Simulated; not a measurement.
# Which axis? Three views of Sb

Sb in the tetragonal space group I4/mmm, with a = 3.159 Å and c = 5.274 Å. Cell and atoms were relaxed with PBEsol.

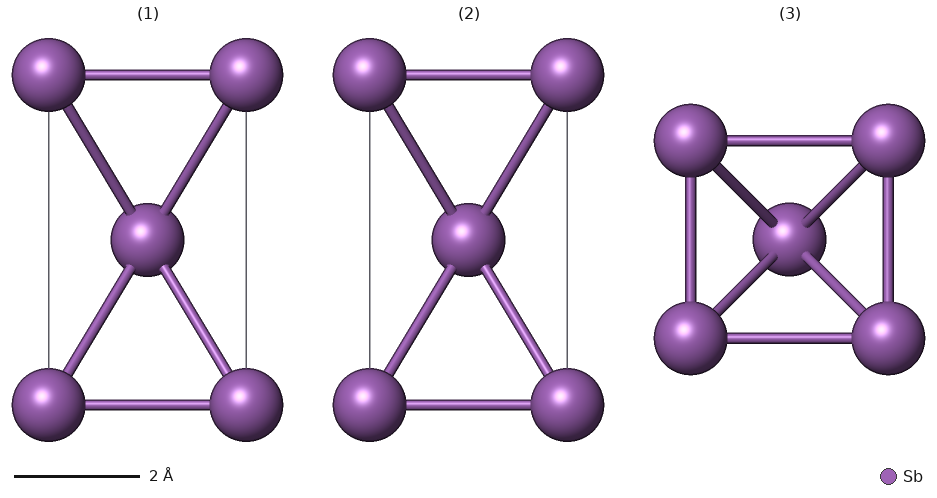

**Which panel looks down c?** Panel (3). Down c the outline of a tetragonal cell is a square, 3.16 Å on a side. The other two show rectangles of 3.16 by 5.27 Å.

Atoms that lie behind one another merge in such a view: the 9 balls drawn show at 5 places down a, 5 places down b and 5 places down c.

Sb normally takes another structure (R3̄m).

The underlying crystal structure is not the ambient form of Sb, or its cell was measured under non-ambient conditions.

Measured cost: 97 s on 4 threads of Arm Neoverse V2, shared host (cell relaxation, PBEsol, Sb, 1 atom, k-mesh 20×20×20, cutoff 1088.5 eV).
